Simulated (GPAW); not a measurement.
# Li2O (Fm-3m): the Li K absorption edge, part 4 of 4

How does the Li K edge of Li2O (Fm-3m) move when the bonds are compressed or stretched?

GPAW 26.7.0; X-ray absorption from dipole matrix elements to empty bands, plane-wave PAW LDA.

So far. Step 10 (Spectrum with FCH, Li atom 2): The scaled spectrum changes by 11 % r.m.s. The highest intensity below 16 eV goes from 5.0 eV (3.60) to 4.8 eV (3.47).

## Step 12: Spectrum with FCH, Li atom 2

Shorter bonds are expected to push antibonding states and scattering resonances up, and longer ones down; the cell is scaled to test that.

Changed against the first core-hole run: volume scale from 1 to 1.06.

xas.py reads:

```python
import numpy as np
from ase import Atoms
from ase.parallel import parprint, paropen
from gpaw import GPAW, PW, FermiDirac, Mixer, MixerDif, setup_paths
from gpaw.test import gen
setup_paths.insert(0, '.')
gen('Li', name='fch1s', xcname='LDA', corehole=(1, 0, 1), write_xml=True)
from gpaw.mpi import world
world.barrier()

atoms = Atoms('O6Li12',
    cell=[[-2.35020756, -2.35020756, -4.70041511],
     [-2.35020756, -2.35020756, 4.70041511],
     [-2.35020756, 4.70041511, 2.35020756]],
    scaled_positions=[[0, 0, 0],
     [0.66666667, 0, 0.33333333],
     [0.5, 0.5, 0],
     [0.33333333, 0, 0.66666667],
     [0.16666667, 0.5, 0.33333333],
     [0.83333333, 0.5, 0.66666667],
     [0.875, 0.625, 0],
     [0.54166667, 0.625, 0.33333333],
     [0.375, 0.125, 0],
     [0.20833333, 0.625, 0.66666667],
     [0.04166667, 0.125, 0.33333333],
     [0.70833333, 0.125, 0.66666667],
     [0.625, 0.875, 0],
     [0.29166667, 0.875, 0.33333333],
     [0.125, 0.375, 0],
     [0.95833333, 0.875, 0.66666667],
     [0.79166667, 0.375, 0.33333333],
     [0.45833333, 0.375, 0.66666667]],
    pbc=True)
atoms.calc = calc = GPAW(legacy_gpaw=True, mode=PW(500, force_complex_dtype=True), xc='LDA', setups={6: 'fch1s'},
    kpts={'size': (4, 3, 4), 'gamma': True}, occupations=FermiDirac(0.02),
    charge=0, mixer=Mixer(0.1, 5, 50), maxiter=150,
    convergence={'density': 0.0001, 'eigenstates': 1e-6}, txt='scf.txt')
energy = atoms.get_potential_energy() + calc.get_reference_energy()
ef = calc.get_fermi_level()
out = dict(energy=energy, fermi=ef, forces=atoms.get_forces().tolist())
parprint(f'all-electron energy {energy:.4f} eV, Fermi level {ef:.4f} eV')
ev = np.array([[calc.get_eigenvalues(k, s) for k in range(len(calc.get_ibz_k_points()))] for s in range(calc.get_number_of_spins())])
out['homo'], out['lumo'], out['counts'] = ev[ev < ef].max(), ev[ev > ef].min(), sorted(set((ev < ef).sum((0, 2)).tolist()))
out['filled'] = (ev[:, 0] < ef).sum(1).tolist()

from ase.units import Ha
from gpaw.xas import dipole_matrix_elements
nb = int(calc.get_number_of_electrons() / 2) + 96
top, nb = nb, nb + 8 + nb // 12
nscf = calc.fixed_density(kpts={'size': (5, 5, 5), 'gamma': True}, nbands=nb,
    convergence={'bands': top, 'eigenstates': 5e-3}, maxiter=60, txt='nscf.txt')
cell = atoms.cell.array
ops = [cell.T @ U.T @ np.linalg.inv(cell.T) for U in nscf.wfs.kd.symmetry.op_scc]
filled = [24]  # bands filled in the ground state, by spin
E = np.arange(-6, 34, 0.1)
fwhm = np.interp(E, [4, 25], [0.9, 3.5])
Y, X, zero, highest = 0, 0, 1e9, 1e9
for spin in range(nscf.get_number_of_spins()):
    wfs = nscf.wfs
    mine = wfs.bd.get_slice()  # this rank's bands
    A = dipole_matrix_elements(wfs.setups[6])
    eps = np.zeros((wfs.kd.nibzkpts, nb))
    d = np.zeros((3, A.shape[1], wfs.kd.nibzkpts, nb), complex)
    for kpt in wfs.kpt_u:
        if kpt.s == spin and 6 in kpt.P_ani:
            eps[kpt.k, mine] = kpt.eps_n * Ha
            d[:, :, kpt.k, mine] = (kpt.weight * wfs.nspins / 2) ** 0.5 * np.inner(A, kpt.P_ani[6])
    world.sum(eps)
    world.sum(d)
    T = np.einsum('amkn,bmkn->abkn', d, d.conj()).real
    T = sum(np.einsum('ai,ijkn,bj->abkn', R, T, R) for R in ops) / len(ops)
    empty = np.ones_like(eps, bool) & (np.arange(nb) >= filled[spin])
    zero, highest = min(zero, eps[empty].min()), min(highest, eps[:, top - 1].min())
    lines = [(eps, T, empty)] if spin == 0 else lines + [(eps, T, empty)]
for eps, T, empty in lines:
    f = np.einsum('aakn->akn', T).reshape(3, -1)
    x = eps.ravel() - zero
    w = np.interp(x, E, fwhm) / 2.35482
    g = np.exp(-0.5 * ((E[:, None] - x) / w) ** 2) / (w * (2 * np.pi) ** 0.5)
    Y = Y + (f * empty.ravel()) @ g.T
    X = X + (f * ~empty.ravel()) @ g.T
out.update(E=E.round(2).tolist(), xas=Y.tolist(), xes=X.tolist(), zero=zero, valid=highest - zero, nk=len(eps), nb=nb)
for i in range(0, len(E), 10):
    parprint(f'{E[i]:7.2f}', *(f'{v:10.3e}' for v in Y[:, i]))
import json
with paropen('out.json', 'w') as f:
    json.dump(out, f)
```

Launch:

```bash
$ OMP_NUM_THREADS=1 mpirun -n 4 gpaw python xas.py
```

Numbers of over 12 decimals in the logs are rounded to 6 here.

The log of the run:

```text
Input parameters:
  convergence: {density: 0.0001,
                eigenstates: 1e-06}
  kpts: {gamma: True,
         size: (4, 3, 4)}
  maxiter: 150
  mixer: {backend: pulay,
          beta: 0.1,
          method: separate,
          nmaxold: 5,
          weight: 50}
  mode: {ecut: 500.0,
         force_complex_dtype: True,
         name: pw}
  occupations: {fixmagmom: False,
                name: fermi-dirac,
[...]
*p    :     0.626952
*d    :     0.000000
--------------------------------

Diagonalizing with gridspacing h=0.050

state   all-electron     PAW
-------------------------------
2s:      -0.451969    -0.451984
2p:      -0.373048    -0.373160
*d:                   -0.093511
*f:                   -0.020693
-------------------------------
all-electron energy -14601.1440 eV, Fermi level 2.2968 eV
[...]
32.00  8.606e-04  8.607e-04  8.498e-04
  33.00  8.774e-04  8.776e-04  8.550e-04
[key lines of the parts left out:]
Converged after 13 iterations.
Dipole moment: (-0.547132, -0.547131, -0.948381) |e|*Ang
Free energy:   -105.778643
Fermi level: 2.29676
```

The job ended after 2.5 min (4 MPI ranks of Arm Neoverse V1, shared host; peak memory 0.53 GiB; 10 min of CPU time).

```csv
E (eV),first run,this run
-2.0,0.00,0.00
-1.0,0.00,0.00
0.0,0.23,0.22
1.0,1.33,1.45
2.0,1.89,1.92
3.0,0.57,0.55
4.0,0.90,1.44
5.0,3.60,3.26
6.0,1.87,1.58
7.0,1.01,0.94
8.0,0.51,0.46
9.0,0.35,0.30
10.0,0.34,0.41
11.0,0.58,0.71
12.0,0.82,0.87
13.0,0.81,0.74
14.0,0.65,0.64
15.0,0.66,0.81
16.0,0.90,1.04
17.0,1.05,1.00
18.0,0.93,0.80
19.0,0.72,0.60
20.0,0.54,0.44
21.0,0.41,0.33
22.0,0.31,0.27
23.0,0.26,0.26
24.0,0.25,0.26
25.0,0.26,0.25
26.0,0.24,0.22
27.0,0.22,0.21
28.0,0.20,0.22
29.0,0.21,0.23
30.0,0.22,0.25
```

Against the first run the r.m.s. difference is 14 %. A shift of -0.2 eV leaves 9 %. The highest intensity below 16 eV goes from 5.0 eV (3.60) to 4.8 eV (3.36).

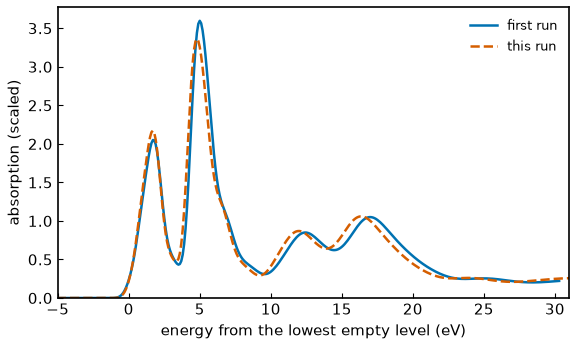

The effect of the change (volume scale from 1 to 1.06).

The photon energy of the zero moves by -0.00 eV.

## Step 13: The volumes side by side

```csv
volume,nearest distance (Å),shift of the zero (eV),maximum 1 (eV above own zero),maximum 2 (eV above own zero),maximum 3 (eV above own zero),maximum 4 (eV above own zero)
0.94,1.955,-0.09,1.9,5.3,13.1,17.8
0.97,1.976,-0.05,1.8,5.2,12.7,17.4
1,1.996,+0.00,1.7,5.0,12.4,17.0
1.03,2.016,+0.05,1.7,4.8,12.1,16.6
1.06,2.035,-0.00,1.7,4.8,12.0,16.4
```

The curves, each shifted by its zero's change so that they share one photon-energy axis, counted from the zero at V × 1:

```csv
E (eV),V × 0.94,V × 0.97,V × 1,V × 1.03,V × 1.06
-2.0,0.00,0.00,0.00,0.00,0.00
-1.0,0.00,0.00,0.00,0.00,0.00
0.0,0.24,0.24,0.23,0.23,0.22
1.0,1.19,1.26,1.33,1.39,1.45
2.0,1.86,1.87,1.89,1.90,1.91
3.0,0.62,0.60,0.57,0.56,0.55
4.0,0.52,0.69,0.90,1.16,1.45
5.0,3.59,3.66,3.60,3.44,3.25
6.0,2.48,2.13,1.87,1.70,1.58
7.0,1.04,1.03,1.01,0.98,0.94
8.0,0.58,0.55,0.51,0.48,0.45
9.0,0.42,0.39,0.35,0.32,0.30
10.0,0.33,0.33,0.34,0.37,0.41
11.0,0.45,0.51,0.58,0.65,0.72
12.0,0.70,0.77,0.82,0.85,0.87
13.0,0.83,0.83,0.81,0.77,0.74
14.0,0.72,0.68,0.65,0.64,0.64
15.0,0.61,0.62,0.66,0.73,0.81
16.0,0.72,0.81,0.90,0.98,1.04
17.0,0.97,1.03,1.05,1.04,1.00
18.0,1.03,0.99,0.93,0.86,0.80
19.0,0.87,0.79,0.72,0.66,0.60
20.0,0.67,0.61,0.54,0.49,0.44
21.0,0.51,0.46,0.41,0.37,0.33
22.0,0.39,0.34,0.31,0.28,0.27
23.0,0.30,0.27,0.26,0.25,0.26
24.0,0.25,0.24,0.25,0.26,0.26
25.0,0.24,0.25,0.26,0.25,0.25
26.0,0.25,0.25,0.24,0.23,0.22
27.0,0.24,0.23,0.22,0.21,0.21
28.0,0.22,0.21,0.20,0.21,0.22
29.0,0.20,0.20,0.21,0.22,0.23
```

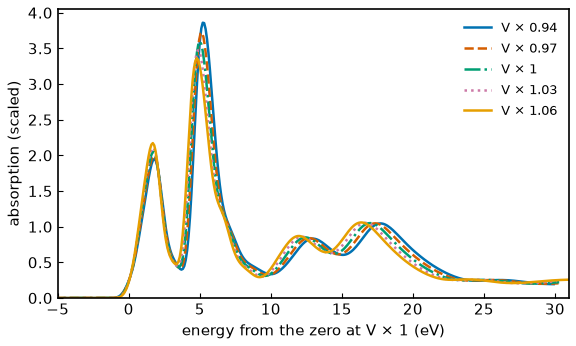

The edge at each volume, on one photon-energy scale.

## Step 14: Results

| Quantity | Value |
| --- | --- |
| absorber and edge | Li K, atom 2 of the ground-state input (counted from 1) |
| surroundings | 4 O at 2.00 Å (tetrahedral, site symmetry -43m) |
| highest intensity below 16 eV | 5.0 eV above the zero, height 3.60 |
| photon energy of the zero, with the added terms | 55.2 eV (raw 58.5 eV; LDA puts this hole about 1 eV below PBE, itself good to a few eV) |

**Reading.** From V × 0.94 to V × 1.06 the nearest distance grows by 0.080 Å and the zero moves by +0.09 eV. Above their own zero, the maxima move from 1.9 to 1.7 eV, from 5.3 to 4.8 eV, from 13.1 to 12.0 eV and from 17.8 to 16.4 eV. The one highest in energy moves most, in the direction that the rule ΔE·R² ≈ constant for scattering resonances gives. The Li K edge of atom 2, with 4 O at 2.00 Å (tetrahedral, site symmetry -43m), has its highest intensity of the first 16 eV at 5.0 eV above the zero, near 60 eV in photon energy (LDA puts this hole about 1 eV below PBE, itself good to a few eV), 3.6 times the mean level of the first 20 eV (Gaussian full width 0.9 eV up to 4 eV, rising linearly to 3.5 eV at 25 eV). The holes are only 5.6 Å apart, so the shape is probably not converged with cell size; no larger cell was run here. The mesh is coarse (0.27 Å⁻¹ between points), so small maxima may be mesh ripples. The structure is a published determination, not relaxed.

[Banner, clock and machine lines of the logs are left out without a mark of their own.]

[Logs are printed without paths, hosts, clocks, repeated set-up lines and the standing remarks that a program may print on its own settings, such as how far it seeks lower states.]

[Hosts, paths, dates, database ids (printed as entryN), source tags and the programs' standing remarks are cut or masked in the printed files.]

[Lists of maxima count a maximum above −3 eV only where it reaches 4 % of the highest in the window and stands out from its surroundings by 2 % of it (1.5 % where it reaches 55 %); shoulders and weaker maxima are passed over, and of the rest the first, up to two pre-edge ones and the few strongest are named.]
